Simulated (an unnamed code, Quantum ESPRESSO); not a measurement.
# CaS (Oldhamite): third-order response, part 3 of 3

Aim: Raman and infrared lines of CaS (Oldhamite).

Quantum ESPRESSO 8.0 development, patched; DFT LDA, scalar-relativistic, plane waves, PseudoDojo norm-conserving pseudopotentials.

So far. Step 5 (Zone-centre response): The acoustic modes at Γ come out as far as 1.1 cm⁻¹ from zero, where they should vanish, a small numerical error; the Born charges miss their sum rule by 0.0032 e, which is good. Step 6 (Modes with the sum rule): The rule moves no optical mode by more than 0.1 cm⁻¹. The relaxed cell has a = 5.562 Å (conventional setting).

The database entry behind the starting cell differs from later determinations by our own check (0.1 to 0.3 % short, probably kX units), so it need not match the best structure at ambient conditions.

### Step 8. Sum rules set otherwise (asr crystal)

The rule can be imposed in more than one way; the choices should agree where the raw error is small.

dynmat.in reads:

```
&INPUT
  fildyn = 'g.dyn'
  asr    = 'crystal'
  fileig = 'dynmat.eig'
  lperm  = .true.
/
```

Run with:

```
$ dynmat.x -in dynmat.in > dynmat.out
```

The log of the run:

```text
[banner, memory and clock lines left out]
Program DYNMAT v.8.0dev

     Reading Dynamical Matrix from file g.dyn
     ...Force constants read
     ...epsilon and Z* read
     ...Raman cross sections read
     Acoustic Sum Rule: || Z*(ASR) - Z*(orig)|| =    3.887713E-03
     Acoustic Sum Rule: ||dyn(ASR) - dyn(orig)||=    1.266245E-05
     A direction for q was not specified:TO-LO splitting will be absent

     Polarizability (A^3 units)
     multiply by 0.404148 for Clausius-Mossotti correction (not under assume_isolated = 'mt')
        15.142218    0.000000    0.000000
         0.000000   15.142218   -0.000000
        -0.000000    0.000000   15.142218

     IR activities are in (D/A)^2/amu units

# mode   [cm-1]    [THz]      IR
    1     -0.00   -0.0000    0.0000
    2     -0.00   -0.0000    0.0000
    3      0.00    0.0000    0.0000
    4    242.58    7.2724    7.2067
    5    242.58    7.2724    7.2067
    6    242.58    7.2724    7.2067

Electronic dielectric permittivity tensor (relative, adimensional)
         5.423025    0.000000    0.000000
         0.000000    5.423025   -0.000000
        -0.000000    0.000000    5.423025

 ... with zone-center polar mode contributions
        11.494572   -0.000000    0.000000
        -0.000000   11.494572   -0.000000
         0.000000   -0.000000   11.494572
```

Hardware: 1 thread of Intel Xeon Platinum 8488C (Sapphire Rapids), shared host.

This step gave:

```
mean static dielectric constant : 11.49
```

Zone-centre frequencies as printed; negative means imaginary. Modes:

```csv
mode,frequency (cm⁻¹)
1,0
2,0
3,0
4,242.6
5,242.6
6,242.6
```

Against the first rule no mode moves by more than 0.1 cm⁻¹.

### Step 9. The LO-TO splitting (1 0 0)

A longitudinal polar mode sets up a macroscopic field that stiffens it; the term hangs on the direction from which q goes to zero.

dynmat.in reads:

```
&INPUT
  fildyn = 'g.dyn'
  asr    = 'simple'
  fileig = 'dynmat.eig'
  q(1)   = 1.0
  q(2)   = 0.0
  q(3)   = 0.0
/
```

Run with:

```
$ dynmat.x -in dynmat.in > dynmat.out
```

The log of the run:

```text
[banner, memory and clock lines left out]
Program DYNMAT v.8.0dev

     Reading Dynamical Matrix from file g.dyn
     ...Force constants read
     ...epsilon and Z* read
     ...Raman cross sections read

     Polarizability (A^3 units)
     multiply by 0.404148 for Clausius-Mossotti correction (not under assume_isolated = 'mt')
        15.142218    0.000000    0.000000
         0.000000   15.142218   -0.000000
        -0.000000    0.000000   15.142218

     IR activities are in (D/A)^2/amu units

# mode   [cm-1]    [THz]      IR
    1     -0.00   -0.0000    0.0000
    2     -0.00   -0.0000    0.0000
    3      0.00    0.0000    0.0000
    4    242.58    7.2725    7.2067
    5    242.58    7.2725    7.2067
    6    353.17   10.5878    7.2067
```

This step gave:

* highest mode moved by the LO-TO term: 353.2 cm⁻¹

Zone-centre frequencies as printed; negative means imaginary. Modes:

```csv
mode,frequency (cm⁻¹)
1,0
2,0
3,0
4,242.6
5,242.6
6,353.2
```

The field moves one mode, from 243 to 353 cm⁻¹; the others stay.

### Step 10. The same in the unnamed code

A second program on the same cell, potentials, cutoff and meshes tests the implementation of the phonon response, not its convergence. Its field response is summed in its own way. Its k mesh is centred on Γ.

This step: DFT LDA, scalar-relativistic, plane waves, PseudoDojo norm-conserving pseudopotentials (unnamed code).

input.yaml reads:

```yaml
crystal:
  lattice:
    - [-2.7811003947, 0.0, 2.7811003947]
    - [0.0, 2.7811003947, 2.7811003947]
    - [-2.7811003947, 2.7811003947, 0.0]
  atoms:
    - { symbol: Ca, position: [0.0, 0.0, 0.0] }
    - { symbol: S, position: [0.5, 0.5, 0.5] }
kpoints:
  mp_grid: { grid: [8, 8, 8] }
hamiltonian:
  xc: lda
  pseudopotentials: { kind: nc, accuracy: standard }
scf:
  occupations: { method: fixed }
output:
  eigenvalues: true
basis:
  ecutwfc: 979.61
phonons:
  method: dfpt
  dielectric: true
  rigid_motions: translations
  raman: true
```

Run with:

```
$ dft run input.yaml --threads 2 --pin off --max-ram 4096MiB --backend cpu --events-out ev --progress --plain --runs-dir out
```

The log of the run:

```text
Engine: dft, x86_64-unknown-linux-gnu
Pseudopotentials: kind: nc
Pseudopotential: Ca, nc, valence charge 10, recommended cutoff 979.609905 eV (normal), Ca.nc.paw (PseudoDojo's, or run here from an input of PseudoDojo's; its table is named by hamiltonian.pseudopotentials.accuracy)
Pseudopotential: S, nc, valence charge 6, recommended cutoff 734.707429 eV (normal), S.nc.paw (PseudoDojo's, or run here from an input of PseudoDojo's; its table is named by hamiltonian.pseudopotentials.accuracy)
Functional definition: SPW92
  exchange = slater_x
  correlation = pw_c
Crystal: 2 atoms, lattice volume = 43.021 Å³
Basis set: ecut = 979.61 eV, 2975 PW (Γ), exchange–correlation on 90×90×90 points (8 copies of the dense FFT grid, shifted against one another)
Bands: 12, of which v1, the nominal top of the filled ones, is band 8 counted from 1 (7 counted from 0)
Symmetry: 48 space group operations
k-points: 59 of 512 (irreducible under 8 space group operations, time reversal used)
Non-local potential: Ca, projectors of the file, l = 0: 2, l = 1: 2, l = 2: 2
Non-local potential: S, projectors of the file, l = 0: 2, l = 1: 2, l = 2: 2
Initial density: superposition of atomic densities (chi_scale 0.1, normalization cell, long waves kept (reshape's long-wave potential 0.00 eV rms))
Initial wavefunctions: pseudopotential atomic-orbital guess
Functional: x = slater, c = lda
SCF iter   1: F=—  HF=-1358.223827 eV  |F-HF|=—  |Δ(HF+E_count)|=         —  Δρ=4.11e-2  dr2=9.38e-1  ethr=3.10e-3  ⟨swp⟩=6.7  Hψ=4885  notcnv=0  defer=78
preconditioner: auto → none  [insulator: Δε(μ)=1.384 eV  Ē_g=8.463 eV  n_scr=14 (ndim 8)  ℏωp=16.0 eV  f_vac=0.000  ε∞_Penn≈4.6]
SCF iter   2: F=—  HF=-1357.878594 eV  |F-HF|=—  |Δ(HF+E_count)|=   3.45e-1  Δρ=1.45e-2  dr2=1.15e-1  ethr=3.10e-3  ⟨swp⟩=3.7  Hψ=2143  notcnv=0  defer=73
SCF iter   3: F=—  HF=-1357.851737 eV  |F-HF|=—  |Δ(HF+E_count)|=   2.69e-2  Δρ=6.15e-3  dr2=1.19e-2  ethr=7.19e-4  ⟨swp⟩=2.6  Hψ=1088  notcnv=0  defer=97
SCF iter   4: F=—  HF=-1357.850231 eV  |F-HF|=—  |Δ(HF+E_count)|=   1.51e-3  Δρ=2.13e-3  dr2=1.79e-3  ethr=7.43e-5  ⟨swp⟩=3.1  Hψ=960  notcnv=0  defer=112
SCF iter   5: F=—  HF=-1357.849996 eV  |F-HF|=—  |Δ(HF+E_count)|=   2.35e-4  Δρ=3.14e-4  dr2=3.40e-5  ethr=1.12e-5  ⟨swp⟩=4.0  Hψ=1349  notcnv=0  defer=112
SCF iter   6: F=—  HF=-1357.850000 eV  |F-HF|=—  |Δ(HF+E_count)|=   3.90e-6  Δρ=2.55e-5  dr2=3.11e-7  ethr=2.13e-7  ⟨swp⟩=2.2  Hψ=1056  notcnv=0  defer=110
SCF iter   7: F=—  HF=-1357.850043 eV  |F-HF|=—  |Δ(HF+E_count)|=   4.31e-5  Δρ=1.76e-6  dr2=8.84e-10  ethr=1.95e-9  ⟨swp⟩=2.1  Hψ=1071  notcnv=0  defer=36
SCF iter   8: F=-1357.850043 eV  HF=-1357.850043 eV  |F-HF|=9.78e-12  |Δ(HF+E_count)|=  8.92e-10  Δρ=2.59e-7  dr2=1.76e-11  ethr=1.00e-12  ⟨swp⟩=13.2  Hψ=6890  notcnv=0
SCF 1 converged in 8 iterations: F = -1357.850043 eV  dr2 = 1.76e-11
DFPT response loops at Γ: preconditioner auto → none (the input reference at scf.mixing.eps_inf says where Resta's filter doesn't serve); β = 0.50; Broyden in place of MSR1
── the response to a field inside a basis, on 10×10×10 k-points: an SCF that follows is theirs, and a resumed run solves both again ──
Bands: 9, of which v1, the nominal top of the filled ones, is band 8 counted from 1 (7 counted from 0)
k-points: 110 of 1000 (irreducible under 12 space group operations)
Initial density: handed on by an earlier stage of this run
Initial wavefunctions: pseudopotential atomic-orbital guess (no wavefunctions were taken with the density)
Eigensolver: Dense (110 Hₖ)
SCF iter   1: F=—  HF=-1357.848657 eV  |F-HF|=—  |Δ(HF+E_count)|=         —  Δρ=3.89e-5  dr2=1.07e-7  ethr=1.00e-1
preconditioner: auto → none  [insulator: Δε(μ)=2.115 eV  Ē_g=14.717 eV  n_scr=14 (ndim 8)  ℏωp=21.2 eV  f_vac=0.000  ε∞_Penn≈3.1]
SCF iter   2: F=—  HF=-1357.848657 eV  |F-HF|=—  |Δ(HF+E_count)|=   1.16e-7  Δρ=1.93e-5  dr2=2.11e-8  ethr=6.71e-10
SCF iter   3: F=—  HF=-1357.848657 eV  |F-HF|=—  |Δ(HF+E_count)|=   3.81e-8  Δρ=6.51e-6  dr2=4.45e-9  ethr=1.32e-10
SCF iter   4: F=-1357.848657 eV  HF=-1357.848657 eV  |F-HF|=6.82e-13  |Δ(HF+E_count)|=   3.69e-9  Δρ=1.48e-7  dr2=2.48e-12  ethr=2.78e-11
SCF 1 converged in 4 iterations: F = -1357.848657 eV  dr2 = 2.48e-12
DFPT response loops at Γ: mixed as the last ones told, above
DFPT response loops at Γ: mixed as the last ones told, above
SCF converged after 8 iterations
Free energy (F): -1357.850043 eV
Harris-Foulkes:  -1357.850043 eV  (|F-HF|=9.78e-12)
Internal energy: -1357.850043 eV  (E = F + TS)
E sigma→0 (E₀):  -1357.850043 eV
Fermi energy:    6.577929 eV
--- Per-component energies (eV) ---
  E_band       = -122.999811
  E_kinetic    = 469.266827
  E_local      = -938.046493  (includes V_loc(G=0)·N_el)
  E_nonlocal   = 127.293738
  E_hartree    = 246.329082
  E_xc         = -286.300461
  E_vxc        = -274.172016  (∫ρ·V_xc dr)
  E_ewald      = -976.392736
  E_smearing   = -0.000000  (= −TS)
  E_closure    = -0.000000  (closes the sum)
  Σ components = -1357.850043   (vs F -1357.850043, Δ=0.00e0)
--- Band table (eV; the first three rows and the last of 59) ---
  k-point 0: bands = [... 4 lower, -4.9680, 6.5779, 6.5779, 6.5779, 10.5151, 10.5151, 10.5151, 10.9112]
  k-point 1: bands = [... 4 lower, -4.8365, 5.8431, 6.3068, 6.3068, 10.5585, 10.7688, 10.7688, 11.6826]
  k-point 2: bands = [... 4 lower, -4.5018, 4.5596, 5.7899, 5.7899, 10.7089, 11.4088, 11.4088, 12.8286]
  k-point 58: bands = [... 4 lower, -4.2531, 4.1176, 5.7092, 5.7092, 8.5511, 12.1576, 12.6935, 13.4656]
--- Phonons (Γ-DFPT): 2 representative perturbations + reference, on 59 of 512 k-points (Σ response iterations 6) ---
  k mesh reduced under 8 symmetry operations, with k and −k counted as one. Each operation leaves every solved perturbation unchanged. A smaller set is not considered because the run solves the response to a homogeneous field
  ASR residual: 5.140e-4 → 0.000e0 eV/Å²; symmetrization residual: 3.042e-6 eV/Å²
  ASR residual per site (eV/Å²): 5.14e-4 1.62e-4
  Γ frequencies (cm⁻¹): 0.00 0.00 0.00 242.59 242.59 242.59
  ε∞ (high-frequency dielectric tensor):
        5.401948    -0.000000    -0.000000
       -0.000000     5.401948     0.000000
       -0.000000     0.000000     5.401948
  ε⁰ (static dielectric tensor: ions relaxed, cell fixed):
       11.450964     0.000000    -0.000000
        0.000000    11.450964     0.000000
       -0.000000     0.000000    11.450964
  ε⁰ − ε∞ (ionic part):
        6.049016     0.000000     0.000000
        0.000000     6.049016     0.000000
        0.000000     0.000000     6.049016
  softest optical mode at Γ: 242.59 cm⁻¹; the repairs (sum rule, projections) moved no ω² at Γ by more than (1.91 cm⁻¹)²
  Born effective charges Z* (e; rows j = field, columns β = displacement):
    site 0:
         2.35452    0.00000    0.00000
         0.00000    2.35452   -0.00000
         0.00000   -0.00000    2.35452
    site 1:
        -2.35452   -0.00000   -0.00000
        -0.00000   -2.35452    0.00000
        -0.00000    0.00000   -2.35452
  Z* charge neutrality: 3.956e-5 e pre-enforcement
  solved inside a basis spanned on kpoints, on 10×10×10 k-points: ε∞ is read to err by 1.3e-2, Z* by 1.0e-2 e (field_mesh: kpoints solves on kpoints); Z* is corrected for what the basis lacks
  Raman tensors (in the event stream and the table raman_tensors.tsv): an entry may err by 6.0e-4 Å², one of the second-order susceptibility by 1.6e-19 pm/V (basis, points and sum rule); their sum over the sites missed zero by 5.753e-21 Å² ahead of its enforcement
  optical modes at Γ without the LO–TO term, one row a degenerate level:
      ω (cm⁻¹)  modes    IR ((D/Å)²/amu)  static Raman (Å⁴/amu)  depolarisation
        242.59      3            21.5418                 0.0000               —
  optical modes at Γ + LO–TO along q̂ = [1.0000, 0.0000, 0.0000]:
      ω (cm⁻¹)  modes    IR ((D/Å)²/amu)  static Raman (Å⁴/amu)  depolarisation
        242.59      2            14.3612                 0.0000               —
        353.20      1             7.1806                 0.0000               —
  optical modes at Γ + LO–TO along q̂ = [0.0000, 1.0000, 0.0000]:
      ω (cm⁻¹)  modes    IR ((D/Å)²/amu)  static Raman (Å⁴/amu)  depolarisation
        242.59      2            14.3612                 0.0000               —
        353.20      1             7.1806                 0.0000               —
  optical modes at Γ + LO–TO along q̂ = [0.0000, 0.0000, 1.0000]:
      ω (cm⁻¹)  modes    IR ((D/Å)²/amu)  static Raman (Å⁴/amu)  depolarisation
        242.59      2            14.3612                 0.0000               —
        353.20      1             7.1806                 0.0000               —
```

The job ended after 2.2 min (2 threads; peak memory 1 GiB; 4.4 min of CPU time).

Numbers from this step:

* sum-rule residual before enforcement: 5.14e-4 eV/Å²
* miss of the charge sum rule: 3.96e-5 e
* estimated error of the dielectric tensor: 0.01337
* estimated error of the Born charges: 0.01044 e
* mean high-frequency dielectric constant: 5.402
* largest Born charge in size (third of the trace): 2.354 e
* mean static dielectric constant: 11.45

Transverse modes. Lines of the infrared spectrum (strongest = 100):

```csv
position (cm⁻¹),label,"IR intensity ((D/Å)²/amu), degenerate modes summed, relative"
243,T1u,100
```

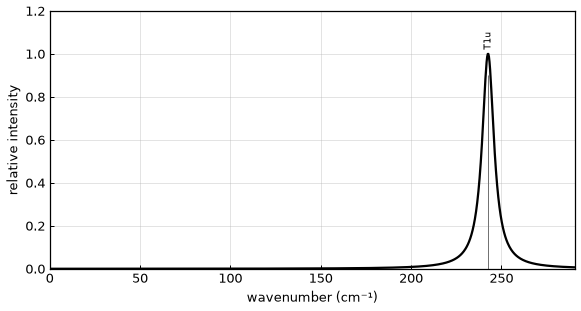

The infrared spectrum, broadened with Lorentzians of width 8 cm⁻¹; bars mark the lines.

### Step 11. The two compared: QE PseudoDojo and the unnamed code, PseudoDojo

Numbers from this step:

* root-mean-square difference: 0.01 cm⁻¹
* largest difference: 0.01 cm⁻¹

Frequencies side by side, by row:

```csv
q (reciprocal lattice),mode,QE PseudoDojo (cm⁻¹),"unnamed code, PseudoDojo (cm⁻¹)"
0 0 0,1,0,0
0 0 0,2,0,0
0 0 0,3,0,0
0 0 0,4,242.6,242.6
0 0 0,5,242.6,242.6
0 0 0,6,242.6,242.6
```

The two runs side by side. Further quantities:

```csv
quantity,QE PseudoDojo,"unnamed code, PseudoDojo"
mean ε∞,5.423,5.402
"largest Born charge in size (e; the first before, the second after the charge sum rule)",2.36,2.354
summed IR intensity ((D/Å)²/amu),21.62,21.54
```

At the zone centre the largest difference (acoustic modes at Γ apart) is 0.004 % of the highest mode.

### Step 12. Outcome

```
space group after relaxation                                           : Fm-3m
volume per atom                                                        : 21.5 Å³
gap on the k-mesh                                                      : 1.97 eV
highest optical zone-centre mode (no LO-TO term)                       : 242.6 cm⁻¹
highest mode moved by the LO-TO term                                   : 353.2 cm⁻¹
mean high-frequency dielectric constant                                : 5.42
largest Born charge in size (third of the trace)                       : 2.36 e
mean static dielectric constant                                        : 11.5
imaginary optical modes at the zone centre (no q mesh in this session) : none
largest difference from the unnamed code, PseudoDojo                             : 0.01 cm⁻¹
```

**Reading.** No mode is Raman active in this structure; the strongest infrared line lies at 243 cm⁻¹. At the LDA level the optical modes of CaS (Oldhamite) at the zone centre (no LO-TO term) lie at 243 cm⁻¹. Along the directions run, the highest mode that the macroscopic field moves lies at 353 cm⁻¹. Lattice motion raises the mean dielectric constant from 5.423 to 11.49. The Born charge of S is -2.360 e against a formal charge of -2, somewhat above it. The Lyddane-Sachs-Teller relation holds: (ωLO/ωTO)² is 2.12 and ε₀/ε∞ is 2.12. QE PseudoDojo and the unnamed code, PseudoDojo agree to 0.01 cm⁻¹ (0.004 % of the highest mode compared) on all solved modes but the acoustic ones at Γ, without the LO-TO term. These are harmonic frequencies at zero temperature: anharmonic shifts and linewidths and thermal expansion are left out. The build is a development version in which the Raman tensors of release 7.5 are mended; dynmat.x leaves out the electro-optic term of LO lines.

[Host names and launcher messages were left out of these logs when they were recorded.]

[Logs are printed without paths, hosts, clocks, repeated set-up lines and the standing remarks that a program may print on its own settings, such as how far it seeks lower states.]

[Hosts, paths, dates, database ids (printed as entryN), source tags and the programs' standing remarks are cut or masked in the printed files.]
